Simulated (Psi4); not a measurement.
**CH3I (methyl iodide): HSE06/def2-SVPD (core potential)**

Aim: the vertical singlet–triplet gap of CH3I (methyl iodide) at HSE06/def2-SVPD (core potential), from 2 runs. 

The results are computed with Psi4 1.11.

4 further runs of the same task are left out: 1 that didn't finish, 3 set aside as unsound or not needed.

**Experimental background.**

From NIST CCCBDB, for the gas: dipole moment 1.62 D.

How close the calculation comes is told below.

### 1 The molecule

CH3I has 5 atoms, charge 0, and is taken as a singlet. SMILES: `CI`. Geometry: relaxed at PBE0-D4/def2-TZVP.

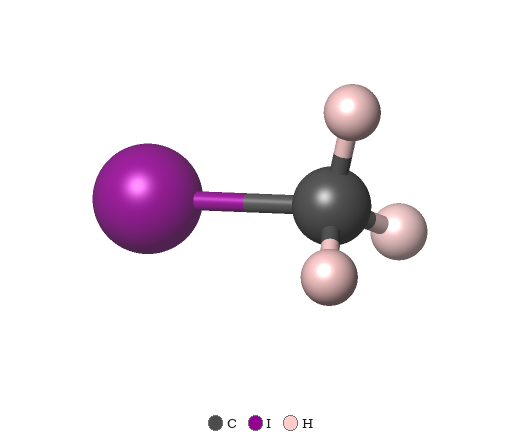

Viewed from a chosen angle; carbon dark grey, iodine purple, hydrogen pink.

### 2 Energy and forces at HSE06/def2-SVPD (core potential)

job.json

```json
{
 "schema_name": "qcschema_input",
 "schema_version": 1,
 "molecule": {
  "schema_name": "qcschema_molecule",
  "schema_version": 2,
  "symbols": ["C", "I", "H", "H", "H"],
  "geometry": [-0.08333692, -0.30751513, 0.28946825, 0.6955326, 2.56649374, -2.41593926, 1.43742018, -1.68108146, 0.19547327, -0.16673054, 0.58093961, 2.13661884, -1.88288532, -1.15881785, -0.2056211],
  "molecular_charge": 0,
  "molecular_multiplicity": 1,
  "fix_symmetry": "c1",
  "fix_com": true,
  "fix_orientation": true
 },
 "driver": "gradient",
 "model": {
  "method": "hse06",
  "basis": "def2-SVPD"
 },
 "keywords": {
  "puream": true,
  "e_convergence": 1e-09,
  "d_convergence": 1e-08,
  "scf_type": "pk",
  "dft_radial_points": 99,
  "dft_spherical_points": 590,
  "scf_properties": ["MAYER_INDICES", "DIPOLE", "MULLIKEN_CHARGES"]
 }
}
```

On the command line:

```console
psi4 --qcschema job.json -n 1 --memory 2200MB
```

stdout (excerpt; [...] marks lines left out):

```text
[...]
    !!!  WARNING: ECP capability is in beta. Please check occupations closely.  !!!
[...]
  Running in c1 symmetry.
[...]
  Nuclear repulsion =   61.822912964280881
[...]
  Multiplicity = 1
[...]
  Nalpha       = 17
  Nbeta        = 17
[...]
    Number of basis functions: 79
[...]
   @RKS iter   1:  -337.10465572701850   -1.86475e+00   1.08194e-02 ADIIS/DIIS
[...]
   @RKS iter  19:  -337.54351571702261    4.13934e-10   7.89423e-10 DIIS
[...]
    Orbital Energies [Eh]
    ---------------------
    Doubly Occupied:
       1A    -10.269793     2A     -6.881974     3A     -4.899398
       4A     -4.884409     5A     -4.884409     6A     -1.925730
       7A     -1.920854     8A     -1.920854     9A     -1.908007
      10A     -1.908007    11A     -0.759879    12A     -0.642668
      13A     -0.441078    14A     -0.441076    15A     -0.359920
      16A     -0.253238    17A     -0.253238
[...]
  @RKS Final Energy:  -337.54351571702261
   => Energetics <=
    Nuclear Repulsion Energy =             61.8229129642808815
    One-Electron Energy =                -693.7585098897980060
    Two-Electron Energy =                 316.7710713600527015
    DFT Exchange-Correlation Energy =     -22.3789901515582663
    Empirical Dispersion Energy =           0.0000000000000000
    VV10 Nonlocal Energy =                  0.0000000000000000
    Total Energy =                       -337.5435157170226148
[...]
 Multipole Moments:
 ------------------------------------------------------------------------------------
     Multipole            Electronic (a.u.)      Nuclear  (a.u.)        Total (a.u.)
 ------------------------------------------------------------------------------------
 L = 1.  Multiply by 2.5417464519 to convert [e a0] to [Debye]
 Dipole X            :        -16.4048894           16.2760978           -0.1287916
 Dipole Y            :        -60.5335279           60.0582930           -0.4752349
 Dipole Z            :         56.9825596          -56.5352010            0.4473586
 Magnitude           :                                                    0.6652558
[...]
  Mulliken Charges: (a.u.)
   Center  Symbol    Alpha    Beta     Spin     Total
       1     C     3.15121  3.15121  0.00000 -0.30243
       2     I    12.47624 12.47624  0.00000  0.04752
       3     H     0.45751  0.45751  0.00000  0.08498
       4     H     0.45751  0.45751  0.00000  0.08497
       5     H     0.45752  0.45752  0.00000  0.08495
   Total alpha = 17.00000, Total beta = 17.00000, Total charge =  0.00000
  Mayer Bond Indices:
[...]
  -Total Gradient:
     Atom            X                  Y                   Z
    ------   -----------------  -----------------  -----------------
       1       -0.000361215294    -0.001333908264     0.001247008854
       2       -0.001165259225    -0.004296770409     0.004045484614
       3       -0.003959084859     0.004401391725    -0.000367876495
       4        0.000406304558    -0.001753005527    -0.005647560380
       5        0.005078629995     0.002981110802     0.000724076296
[...]
```

The result, in JSON:

```text
{
 "driver": "gradient",
 "model": {
  "method": "hse06",
  "basis": "def2-SVPD"
 },
 "success": true,
 "return_result": [-0.0003612152938765219, -0.001333908264484096, 0.001247008853908313, -0.001165259225259653, -0.004296770408969905, 0.004045484614258563, -0.003959084859254031, 0.004401391725490339, -0.00036787649539528, 0.00040630455758258396, -0.001753005526648102, -0.005647560379611477, 0.005078629995034417, 0.002981110801935888, 0.0007240762962372471],
 "properties": {
  "calcinfo_nbasis": 79,
  "calcinfo_nmo": 79,
  "calcinfo_nalpha": 17,
  "calcinfo_nbeta": 17,
  "calcinfo_natom": 5,
  "nuclear_repulsion_energy": 61.82291296428088,
  "return_energy": -337.5435157170226,
  "return_gradient": [-0.0003612152938765219, -0.001333908264484096, 0.001247008853908313, -0.001165259225259653, -0.004296770408969905, 0.004045484614258563, -0.003959084859254031, 0.004401391725490339, -0.00036787649539528, 0.00040630455758258396, -0.001753005526648102, -0.005647560379611477, 0.005078629995034417, 0.002981110801935888, 0.0007240762962372471],
  "scf_one_electron_energy": -693.758509889798,
  "scf_two_electron_energy": 316.7710713600527,
  "scf_xc_energy": -22.378990151558266,
  "scf_dipole_moment": [-0.1287916333370127, -0.47523492213596086, 0.4473586296318004],
  "scf_total_energy": -337.5435157170226,
  "scf_total_gradient": [-0.0003612152938765219, -0.001333908264484096, 0.001247008853908313, -0.001165259225259653, -0.004296770408969905, 0.004045484614258563, -0.003959084859254031, 0.004401391725490339, -0.00036787649539528, 0.00040630455758258396, -0.001753005526648102, -0.005647560379611477, 0.005078629995034417, 0.002981110801935888, 0.0007240762962372471],
  "scf_iterations": 19
 }
}
```

Wall time 68 s (1 thread of AMD EPYC 7R43 (Zen 3), shared host); peak memory 0.92 GiB.

### 3 The triplet, same level

ch3i.in

```
memory 2200 MB

molecule molecule1 {
  0 3
  C
  I 1 R2
  H 1 R3 2 A3
  H 1 R4 3 A4 2 D4
  H 1 R5 3 A5 4 D5

  R2 = 2.128963
  R3 = 1.085552
  A3 = 107.69756
  R4 = 1.085558
  A4 = 111.18526
  D4 = -117.76762
  R5 = 1.085549
  A5 = 111.18578
  D5 = -124.46407
  symmetry c1
  no_reorient
  no_com
}

set globals {
  reference            uks
  puream               true
  e_convergence        1e-09
  d_convergence        1e-06
  scf_type             pk
  dft_radial_points    99
  dft_spherical_points 590
  maxiter              150
  level_shift          0.3
  level_shift_cutoff   1e-09
}

e_tot, wfn = gradient("hse06/def2-SVPD", return_wfn=True)
oeprop(wfn, "WIBERG_LOWDIN_INDICES", "MAYER_INDICES", "QUADRUPOLE")
```

On the command line:

```console
psi4 ch3i.in ch3i.out -n 1
```

ch3i.out (excerpt; [...] marks lines left out):

```text
[...]
    !!!  WARNING: ECP capability is in beta. Please check occupations closely.  !!!
[...]
  Running in c1 symmetry.
[...]
  Nuclear repulsion =   61.822915282791776
[...]
  Multiplicity = 3
[...]
  Nalpha       = 18
  Nbeta        = 16
[...]
    Number of basis functions: 79
[...]
   @UKS iter   1:  -336.86864488821936   -1.59238e+00   1.12237e-02 DIIS/ADIIS/SHIFT
[...]
   @UKS iter  24:  -337.37799648479546   -3.57147e-10   2.06680e-07 DIIS/SHIFT
[...]
   @S^2 Observed:                2.004500765E+00
[...]
  @UKS Final Energy:  -337.37799648479546
   => Energetics <=
    Nuclear Repulsion Energy =             61.8229152827917758
    One-Electron Energy =                -692.7209463384992887
    Two-Electron Energy =                 315.9021978987162242
    DFT Exchange-Correlation Energy =     -22.3821633278041503
    Empirical Dispersion Energy =           0.0000000000000000
    VV10 Nonlocal Energy =                  0.0000000000000000
    Total Energy =                       -337.3779964847954602
[...]
  -Total Gradient:
     Atom            X                  Y                   Z
    ------   -----------------  -----------------  -----------------
       1        0.003650610951     0.009675911252     0.070695965816
       2       -0.000541688989    -0.001418137967    -0.088057809848
       3       -0.001190421677    -0.011925203052     0.005592832785
       4       -0.009665454222     0.001699909907     0.005806446991
       5        0.007747265600     0.001967987550     0.005949135439
[...]
 Multipole Moments:
 ------------------------------------------------------------------------------------
     Multipole            Electronic (a.u.)      Nuclear  (a.u.)        Total (a.u.)
 ------------------------------------------------------------------------------------
 L = 1.  Multiply by 2.5417464519 to convert [e a0] to [Debye]
 Dipole X            :          0.0031329            0.0000233            0.0031562
 Dipole Y            :          0.0080076           -0.0000163            0.0079913
 Dipole Z            :         22.8482370          -23.1482175           -0.2999805
 Magnitude           :                                                    0.3001035
 L = 2.  Multiply by 1.3450342976 to convert [e a0^2] to [Debye ang]
 Quadrupole XX       :        -32.1708268            5.7290144          -26.4418124
 Quadrupole XY       :         -0.4421894           -0.0000069           -0.4421963
[...]
```

Wall time 1.8 min (1 thread of AMD EPYC 7R43 (Zen 3), shared host); peak memory 0.93 GiB.

### 4 Outcome

At HSE06/def2-SVPD (core potential):

| quantity | value |
| --- | --- |
| singlet: total energy | -337.54352 Eh |
| singlet: dipole moment | 1.69 D |
| singlet: HOMO energy | -6.89 eV |
| singlet: LUMO energy | -1.27 eV |
| singlet: HOMO–LUMO gap | 5.63 eV |
| singlet: largest force on an atom | 0.309 eV/Å |
| triplet: total energy | -337.37800 Eh |
| triplet: dipole moment | 0.76 D |
| triplet: HOMO energy (highest over α and β) | -2.79 eV |
| triplet: ⟨S²⟩ | 2.005 |
| triplet: largest force on an atom | 4.529 eV/Å |
| vertical energy of the triplet above the singlet | 4.504 eV |

In words: At this shape the triplet lies 4.50 eV (104 kcal/mol) above the singlet. The largest force (singlet) is 0.31 eV/Å: the shape isn't a stationary point for this species at this level. Mulliken charges (singlet) run from -0.30 on C1 to +0.08 on H3; in a basis this large or diffuse they mean little. At HSE06/def2-SVPD: Experiment gives 1.62 D for the dipole moment (NIST CCCBDB), so the computed value is 0.07 D (4 %) too high.
